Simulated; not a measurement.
Single-point calculation, with input and output: SrPb3

The run: single-point calculation of SrPb3 (Pm-3m, 4 atoms in the cell). Method and program: DFT r2SCAN, scalar-relativistic, plane waves, PAW, no spin polarisation.

The structure derives from a Materials Project entry. Figures and captions count atoms from 1; the log counts them from 0 in places.

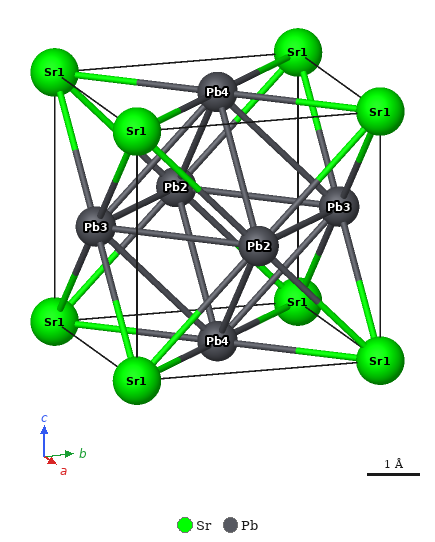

**Figure 1.** The input geometry (ball-and-stick view of the cell of the calculation, seen slightly off an axis; atoms are numbered from 1 in the order of the input). Near neighbours in the crystal (not all of them lie inside the picture): Sr has 12 Pb at 3.54 Å; Pb has 8 Pb at 3.54 Å and 4 Sr at 3.54 Å.

Results in brief:

```csv
quantity,value
outcome,converged
space group (tolerance 0.01 Å),Pm-3m (221)
electrons treated,52
free energy,−39319.4525 eV
Fermi energy,10.251 eV
gap on the k-point mesh,none (metallic)
pressure,0.07 GPa
largest force (length of the vector),under 0.001 eV/Å
hardware,"1 thread of Arm Neoverse N1, 24 GiB of memory available, shared host"
wall time,56 s
peak memory,0.69 GiB
```

Notes:

Spin–orbit coupling is left out, which matters for Pb.

The input:
```yaml
crystal:
  lattice:
    - [5.0048222633, 0.0, 0.0]
    - [0.0, 5.0048222633, 0.0]
    - [0.0, 0.0, 5.0048222633]
  atoms:
    - { symbol: Sr, position: [0.0, 0.0, 0.0] }
    - { symbol: Pb, position: [0.0, 0.5, 0.5] }
    - { symbol: Pb, position: [0.5, 0.0, 0.5] }
    - { symbol: Pb, position: [0.5, 0.5, 0.0] }
basis:
  ecutwfc: 500
  fft_grid_basis: typed
kpoints:
  mp_grid: { grid: [8, 8, 8] }
hamiltonian:
  xc: r2scan
scf:
  occupations: { method: gaussian, width: 0.05 }
output:
  forces: true
  stress: true
  eigenvalues: true
  bader: true
  write_density: true
  volumetric_format: npy
```

Command:
```bash
dft run input.yaml --threads 1 --pin off --max-ram 2560MiB --backend cpu --events-out ev --progress --plain --runs-dir out
```

The program's output:
```
Engine: dft, aarch64-unknown-linux-gnu
Pseudopotentials: kind: paw
Pseudopotential: Sr, paw, valence charge 10, recommended cutoff 500 eV (meta_gga), Sr.paw
Pseudopotential: Pb, paw, valence charge 14, recommended cutoff 500 eV (meta_gga), Pb.paw
Functional definition: r2SCAN
  parameter k0 = 0.174
  parameter k1 = 0.065
  parameter a1 = 4.9479
  exchange = r2scan_x(k0 = k0, k1 = k1, a1 = a1)
  correlation = r2scan_c
Crystal: 4 atoms, lattice volume = 125.362 Å³
Basis set: ecut = 500 eV, 3191 PW (Γ), exchange–correlation on 160×160×160 points (64 copies of the dense FFT grid, shifted against one another)
Bands: 32, of which v1, the nominal top of the filled ones, is band 26 counted from 1 (25 counted from 0)
Symmetry: 48 space group operations
Space group: Pm-3m (ITA 221), of the structure as read, at distance tolerance 5.0e-5 Å
k-points: 35 of 512
Non-local potential: Sr, projectors of the file, l = 0: 3, l = 1: 2, l = 2: 2
Non-local potential: Pb, projectors of the file, l = 0: 2, l = 1: 2, l = 2: 2, l = 3: 2
PAW form: soft (Blöchl's): semilocal exchange-correlation on the pseudo side does not see the compensation charge
PAW frozen core: Sr, regenerated for the run's functional (the file was generated under x = pbe(κ = 0.804, μ = 0.2195149727645171), c = pbe(β = 0.06672455060314922))
PAW frozen core: Pb, regenerated for the run's functional (the file was generated under x = pbe(κ = 0.804, μ = 0.2195149727645171), c = pbe(β = 0.06672455060314922))
PAW one-centre angular grid: Sr, 302 points (default); XC on 160 Gauss nodes
PAW one-centre angular grid: Pb, 590 points (default); XC on 160 Gauss nodes
Initial density: superposition of atomic densities (neutral atoms: chi_scale 0, normalization atom), corrected by the library's trained network
Initial wavefunctions: pseudopotential atomic-orbital guess
Functional: x = r2scan, c = r2scan; τ floored in thin density (d = 2e-4 eV/Å³)
SCF iter   1: F=—  HF=-39319.400150 eV  |F-HF|=—  |Δ(HF+E_count)|=         —  Δρ=6.62e-3  dr2=6.65e-2  dr2_τ=9.84e-3  ethr=1.77e-3  ⟨swp⟩=11.0  Hψ=6750  notcnv=0  defer=1
preconditioner: auto → Resta (q_TF=auto, 2.356 Å⁻¹)  ε∞=2.9  [insulator: Δε(μ)=0.052 eV  Ē_g=16.839 eV  σ=0.050 eV  W_gap=0.53  n_scr=26 (ndim 8)  ℏωp=23.5 eV  f_vac=0.000  D(μ)=1.70/eV (n_scr^D=6)  ε∞_Penn≈2.9]
SCF iter   2: F=—  HF=-39319.453641 eV  |F-HF|=—  |Δ(HF+E_count)|=   5.35e-2  Δρ=2.76e-3  dr2=1.39e-2  dr2_τ=4.86e-4  ethr=1.28e-4  ⟨swp⟩=2.9  Hψ=2511  notcnv=0  defer=51
preconditioner: auto → Kerker (q_TF=auto, 2.356 Å⁻¹)  [metal: Δε(μ)=0.038 eV  Ē_g=16.757 eV  σ=0.050 eV  W_gap=0.40  n_scr=26 (ndim 8)  ℏωp=23.5 eV  f_vac=0.000  D(μ)=2.04/eV (n_scr^D=6)]
SCF iter   3: F=—  HF=-39319.452367 eV  |F-HF|=—  |Δ(HF+E_count)|=   1.27e-3  Δρ=8.52e-4  dr2=1.69e-3  dr2_τ=5.37e-5  ethr=2.67e-5  ⟨swp⟩=3.4  Hψ=2137  notcnv=0  defer=51
SCF iter   4: F=—  HF=-39319.452519 eV  |F-HF|=—  |Δ(HF+E_count)|=   1.52e-4  Δρ=2.35e-4  dr2=1.04e-4  dr2_τ=3.26e-6  ethr=3.25e-6  ⟨swp⟩=2.0  Hψ=1944  notcnv=0  defer=51
SCF iter   5: F=—  HF=-39319.452552 eV  |F-HF|=—  |Δ(HF+E_count)|=   3.28e-5  Δρ=5.88e-5  dr2=3.68e-6  dr2_τ=1.19e-7  ethr=2.00e-7  ⟨swp⟩=2.0  Hψ=1944  notcnv=0  defer=51
SCF iter   6: F=—  HF=-39319.452548 eV  |F-HF|=—  |Δ(HF+E_count)|=   3.42e-6  Δρ=1.65e-5  dr2=9.28e-7  dr2_τ=4.28e-9  ethr=7.07e-9  ⟨swp⟩=2.4  Hψ=2006  notcnv=0  defer=51
SCF iter   7: F=-39319.452548 eV  HF=-39319.452548 eV  |F-HF|=2.34e-8  |Δ(HF+E_count)|=   2.61e-7  Δρ=7.17e-6  dr2=9.15e-8  dr2_τ=1.72e-9  ethr=1.92e-10  ⟨swp⟩=11.1  Hψ=6046  notcnv=0
SCF 1 converged in 7 iterations: F = -39319.452548 eV  dr2 = 9.15e-8
  greatest PAW one-centre occupation: 0.988 electrons in one spin orbital (limit 2), on the Sr atom at site 0 (counted from 0), in its partial waves of l = 0
```

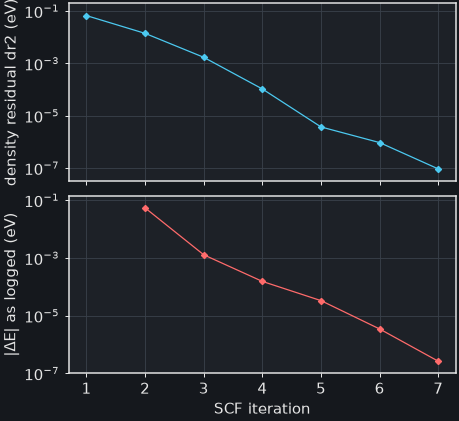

**Figure 2.** Convergence of the self-consistent field: density residual dr2 and size of the energy change against the SCF iteration. The residual falls at every step.

```
SCF converged after 7 iterations
Free energy (F): -39319.452548 eV
Harris-Foulkes:  -39319.452548 eV  (|F-HF|=2.34e-8)
Internal energy: -39319.449823 eV  (E = F + TS)
E sigma→0 (E₀):  -39319.451186 eV
Entropy (-TS):   -0.002725 eV (-0.681 meV/atom)
Fermi energy:    10.250569 eV
--- Per-component energies (eV) ---
  E_band       = -245.217455
  E_kinetic    = 1113.725762
  E_local      = -3803.456949  (includes V_loc(G=0)·N_el)
  E_nonlocal   = 1251.854926
  E_hartree    = 1421.416616
  E_xc         = -786.558199
  E_vxc        = -611.993129  (∫ρ·V_xc dr)
  E_paw        = -34021.580404  (= ΣΔE_a)
  E_vpaw       = -1080.083184  (= ΣTr[D̂ρ^β])
  E_aug_tail   = 0.000057  (compensation charges beyond the density's cutoff)
  E_vtau       = 41.892194  (kinetic-family band-sum trace: ∫τ·v_τ [+ j·A + Jᵃ·Aᵃ] dr)
  E_ewald      = -4497.602103
  E_core_change = 2.750471  (= ΣΔE_core)
  E_smearing   = -0.002725  (= −TS)
  E_closure    = 0.000000  (closes the sum)
  Σ components = -39319.452548   (vs F -39319.452548, Δ=0.00e0)
--- Forces (eV/Å), atoms counted from 1 ---
  atom   1  Sr    -0.00000000     0.00000000     0.00000000
  atom   2  Pb     0.00000000     0.00000000     0.00000000
  atom   3  Pb     0.00000000    -0.00000000     0.00000000
  atom   4  Pb     0.00000000    -0.00000000     0.00000000
  max |Σ_I F_I| component: 5.73e-29 eV/Å
--- Stress (GPa, compression-positive) ---
        0.074814       0.000000       0.000000
        0.000000       0.074814       0.000000
       -0.000000       0.000000       0.074814
  P = ⅓ Tr σ = 0.0748 GPa (0.748 kbar)
--- Band table (eV; the first three rows and the last of 35) ---
  k-point 0: bands = ["-26.8451", "-8.2825", "-8.2825", "-8.2825", "-7.4677", "-7.4677", "-7.4677", "-7.4460", "-7.3259", "-7.3259", "-7.2475", "-7.2475", "-7.2475", "-7.1982", "-7.1982", "-7.0786", "-7.0625", "-7.0625", "-7.0625", "-1.1180", "3.1576", "3.1576", "7.7318", "7.7318", "7.7318", "12.1296", "12.1296", "12.1296", "12.9530", "13.2376", "13.2376", "13.6553"]
  k-point 1: bands = ["-26.8450", "-8.2955", "-8.2895", "-8.2895", "-7.4653", "-7.4520", "-7.4520", "-7.4337", "-7.3222", "-7.3170", "-7.2499", "-7.2407", "-7.2407", "-7.2043", "-7.1980", "-7.0860", "-7.0782", "-7.0782", "-7.0624", "-1.0175", "2.8618", "3.1858", "7.7997", "7.7997", "8.0029", "11.2573", "11.7005", "11.7005", "13.1799", "13.3374", "13.6739", "14.2568"]
  k-point 2: bands = ["-26.8447", "-8.3258", "-8.3056", "-8.3056", "-7.4592", "-7.4081", "-7.4081", "-7.4010", "-7.3134", "-7.2925", "-7.2560", "-7.2249", "-7.2249", "-7.2227", "-7.1978", "-7.1224", "-7.1224", "-7.1069", "-7.0624", "-0.7255", "2.1758", "3.2574", "7.9804", "7.9804", "8.6414", "10.2706", "11.0710", "11.0710", "12.8393", "13.7207", "14.0322", "14.1928"]
  k-point 34: bands = ["-26.8432", "-8.3066", "-8.3066", "-8.3066", "-7.3787", "-7.3787", "-7.3787", "-7.3702", "-7.3456", "-7.3456", "-7.3456", "-7.2278", "-7.2278", "-7.2278", "-7.2140", "-7.2140", "-7.0833", "-7.0833", "-7.0833", "1.6826", "1.6826", "1.6826", "6.0630", "7.2604", "7.2604", "7.2604", "12.6435", "14.8980", "14.8980", "15.0940", "15.0940", "15.0940"]
--- Bader charges: 4 sites ---
  site symbol  charge [e]  shift [e]
     0     Sr      1.3036     0.0000
     1     Pb     -0.4345     0.0000
     2     Pb     -0.4345     0.0000
     3     Pb     -0.4345     0.0000
  estimated error of the sums over rays = 1.1e-4 e
```
